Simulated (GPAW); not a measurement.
# X-ray absorption near the Ti L₃ edge of TiSe with and without a core hole

TiSe in the hexagonal space group P6₃/mmc; a = 3.559 Å and c = 6.220 Å. Nearest to the absorbing atom are six Se at 2.58 Å. GPAW gave the spectrum, with LDA and dipole transitions into the empty bands. Each line is drawn as a Gaussian of 0.9 eV full width that widens to 3.5 eV at 25 eV.

Both curves are for the same site and scaled to the same mean over the first 20 eV, so a change of the whole doesn't show. Each counts energy from its own Fermi level.

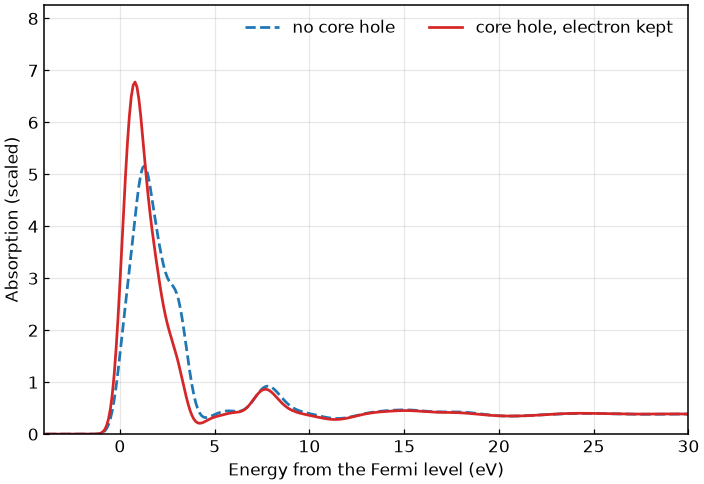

Point by point the curves differ by up to 44 % of the greatest height. A strong maximum moves from 1.3 to 0.8 eV and grows to 1.3 times its height. The L₂ edge, which follows at higher energy, isn't included. The coupling between the 2p hole and the 3d electrons, which reshapes the L edges of such metals, is left out. The holes repeat every 6.2 Å, close enough that they may still act on each other.

Values given without a source come from calculations.

Run times and hardware (GPAW, LDA, TiSe, cutoff 430 eV), all on 4 MPI ranks of Intel Xeon Platinum 8488C (Sapphire Rapids), shared host:

| run | atoms | k-mesh | spectrum's k-mesh | empty bands | core hole | wall time |
| --- | --- | --- | --- | --- | --- | --- |
| SCF | 4 | 8×8×4 | – | – | – | 11 s |
| core-level spectrum | 4 | 11×11×6 | 9×9×5 | 54 | – | 35 s |
| core-level spectrum | 12 | 4×4×4 | 5×5×5 | 155 | XCH | 2.7 min |
